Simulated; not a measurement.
**Single-point calculation, with input and output: Pt**

The run: single-point calculation of Pt (1 atom in the cell). Method and program: DFT PBE, scalar-relativistic, plane waves, PAW, no spin polarisation.

The structure derives from a Materials Project entry. Figures and captions count atoms from 1; the log counts them from 0 in places.

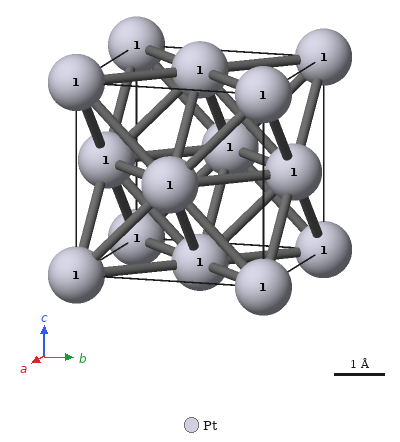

Figure 1. The structure (ball-and-stick view of the cell 4 times as large as that of the calculation, set on its symmetry axes, seen slightly off an axis; atoms are numbered from 1 in the order of the input).

### Results in brief

- outcome: converged
- space group (tolerance 0.01 Å): Fm-3m (225)
- electrons treated: 18
- free energy: −12522.9993 eV
- Fermi energy: 22.833 eV
- gap on the k-point mesh: none (metallic)
- pressure: 4.73 GPa
- largest force (length of the vector): under 0.001 eV/Å
- hardware: 8 threads of Intel Xeon @ 2.50GHz (Skylake/Cascade Lake), 32 GiB of memory available, shared host
- wall time: 4.4 s (CPU time 5 s)
- peak memory: 0.34 GiB

Spin–orbit coupling is left out, which matters for Pt.

### Input
```yaml
crystal:
  lattice:
    - [0.0, 1.97157518, 1.97157518]
    - [1.97157518, 0.0, 1.97157518]
    - [1.97157518, 1.97157518, 0.0]
  atoms:
    - { symbol: Pt, position: [0.0, 0.0, 0.0] }
basis:
  ecutwfc: 420
kpoints:
  mp_grid: { grid: [8, 8, 8] }
hamiltonian:
  xc: pbe
scf:
  occupations: { method: gaussian, width: 0.1 }
output:
  forces: true
  stress: true
  eigenvalues: true
```

Run as:
```bash
dft run input.yaml --threads 8 --pin off --max-ram 20480MiB --backend cpu --events-out ev --progress --plain --runs-dir out
```

### Output
```
Engine: dft, x86_64-unknown-linux-gnu
Pseudopotentials: kind: paw
Pseudopotential: Pt, paw, valence charge 18, recommended cutoff 420 eV (normal), Pt.paw
Functional definition: PBE
  parameter kappa = 0.804
  parameter beta = 0.06672455060314922
  exchange = pbe_x(kappa = kappa, mu = beta*pi^2/3)
  correlation = pbe_c(beta = beta)
Crystal: 1 atoms, lattice volume = 15.327 Å³
Basis set: ecut = 420 eV, 307 PW (Γ), exchange–correlation on 40×40×40 points (8 copies of the dense FFT grid, shifted against one another)
Bands: 13, of which v1, the nominal top of the filled ones, is band 9 counted from 1 (8 counted from 0)
Symmetry: 48 space group operations
Space group: Fm-3m (ITA 225), of the structure as read, at distance tolerance 2.5e-5 Å
k-points: 29 of 512
Non-local potential: Pt, projectors of the file, l = 0: 3, l = 1: 2, l = 2: 2, l = 3: 1
PAW form: soft (Blöchl's): semilocal exchange-correlation on the pseudo side does not see the compensation charge
PAW one-centre angular grid: Pt, 590 points (default); XC on 64 Gauss nodes
Initial density: superposition of atomic densities (neutral atoms: chi_scale 0, normalization atom), corrected by the library's trained network
Initial wavefunctions: pseudopotential atomic-orbital guess
Functional: x = pbe(κ = 0.804, μ = 0.2195149727645171), c = pbe(β = 0.06672455060314922)
SCF iter   1: F=—  HF=-12522.999373 eV  |F-HF|=—  |Δ(HF+E_count)|=         —  Δρ=4.49e-3  dr2=1.93e-3  ethr=1.77e-3  ⟨swp⟩=4.9  Hψ=2049  notcnv=0
preconditioner: auto → none  [metal: Δε(μ)=0.136 eV  Ē_g=13.953 eV  σ=0.100 eV  W_gap=0.49  n_scr=8 (ndim 8)  ℏωp=30.0 eV  f_vac=0.000  D(μ)=1.81/eV (n_scr^D=26)  sad-step TF]
SCF iter   2: F=—  HF=-12522.999254 eV  |F-HF|=—  |Δ(HF+E_count)|=   1.19e-4  Δρ=2.32e-3  dr2=4.66e-4  ethr=1.07e-5  ⟨swp⟩=1.7  Hψ=679  notcnv=0
SCF iter   3: F=—  HF=-12522.999323 eV  |F-HF|=—  |Δ(HF+E_count)|=   6.88e-5  Δρ=2.43e-4  dr2=2.80e-6  ethr=2.59e-6  ⟨swp⟩=2.0  Hψ=512  notcnv=0
SCF iter   4: F=—  HF=-12522.999328 eV  |F-HF|=—  |Δ(HF+E_count)|=   5.21e-6  Δρ=4.92e-5  dr2=1.16e-7  ethr=1.56e-8  ⟨swp⟩=2.7  Hψ=641  notcnv=0
iter 5 did not close the SCF: its close was put off for the readings that it lacked (scf_convergence_deferred on its scf_iter line)
SCF iter   5: F=-12522.999328 eV  HF=-12522.999328 eV  |F-HF|=5.48e-10  |Δ(HF+E_count)|=   1.38e-7  Δρ=4.36e-6  dr2=1.79e-9  ethr=6.46e-10  ⟨swp⟩=2.1  Hψ=497  notcnv=0
SCF iter   6: F=-12522.999328 eV  HF=-12522.999328 eV  |F-HF|=1.82e-12  |Δ(HF+E_count)|=  1.06e-10  Δρ=3.40e-7  dr2=6.32e-12  ethr=9.96e-12  ⟨swp⟩=2.2  Hψ=1180  notcnv=0
SCF 1 converged in 6 iterations: F = -12522.999328 eV  dr2 = 6.32e-12
  greatest PAW one-centre occupation: 1.000 electrons in one spin orbital (limit 2), on the Pt atom at site 0 (counted from 0), in its partial waves of l = 0
```

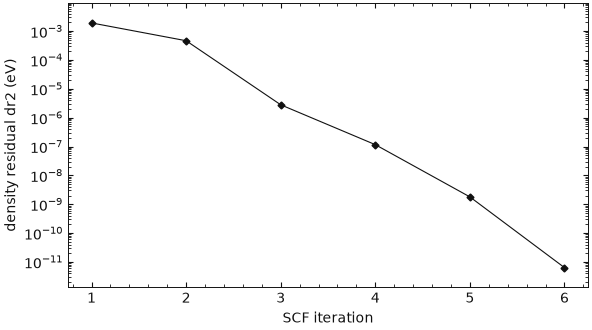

Figure 2. Convergence of the self-consistent field: density residual dr2 against the SCF iteration. The residual falls at every step.

```
SCF converged after 6 iterations
Free energy (F): -12522.999328 eV
Harris-Foulkes:  -12522.999328 eV  (|F-HF|=1.82e-12)
Internal energy: -12522.990188 eV  (E = F + TS)
E sigma→0 (E₀):  -12522.994758 eV
Entropy (-TS):   -0.009140 eV (-9.140 meV/atom)
Fermi energy:    22.832823 eV
--- Per-component energies (eV) ---
  E_band       = -136.644006
  E_kinetic    = 637.446828
  E_local      = -1481.393382  (includes V_loc(G=0)·N_el)
  E_nonlocal   = 199.594485
  E_hartree    = 549.491071
  E_xc         = -261.891860
  E_vxc        = -303.000746  (∫ρ·V_xc dr)
  E_paw        = -9453.862416  (= ΣΔE_a)
  E_vpaw       = -288.273454  (= ΣTr[D̂ρ^β])
  E_aug_tail   = 0.000204  (compensation charges beyond the density's cutoff)
  E_ewald      = -2712.375119
  E_smearing   = -0.009140  (= −TS)
  E_closure    = -0.000000  (closes the sum)
  Σ components = -12522.999328   (vs F -12522.999328, Δ=0.00e0)
--- Forces (eV/Å), atoms counted from 1 ---
  atom   1  Pt    -0.00000000     0.00000000    -0.00000000
  max |Σ_I F_I| component: 5.75e-32 eV/Å
--- Stress (GPa, compression-positive) ---
        4.730828       0.000000      -0.000000
        0.000000       4.730828      -0.000000
        0.000000       0.000000       4.730828
  P = ⅓ Tr σ = 4.7308 GPa (47.308 kbar)
--- Band table (eV; the first three rows and the last of 29) ---
  k-point 0: bands = ["-75.6051", "-29.6038", "-29.6038", "-29.6038", "12.8488", "19.1701", "19.1701", "19.1701", "21.2687", "21.2687", "37.5644", "42.4131", "42.4131"]
  k-point 1: bands = ["-75.6007", "-29.6703", "-29.6134", "-29.6134", "13.4522", "18.9362", "19.3847", "19.3847", "21.1723", "21.1723", "38.4184", "39.9662", "43.3128"]
  k-point 2: bands = ["-75.5898", "-29.8288", "-29.6365", "-29.6365", "14.8709", "18.8379", "19.5351", "19.5351", "21.4472", "21.4472", "36.1004", "39.2132", "45.2853"]
  k-point 28: bands = ["-75.5643", "-29.8996", "-29.8996", "-29.7752", "17.3507", "18.4296", "18.4296", "20.9173", "23.3462", "29.9046", "31.0895", "31.0895", "34.7882"]
```

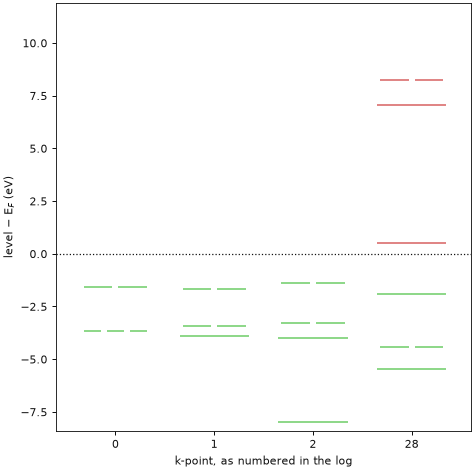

Figure 3. Kohn–Sham levels near the Fermi level (dotted) at the few k-points that the log prints; levels within 0.02 eV of each other stand side by side. The system is metallic on the full mesh.
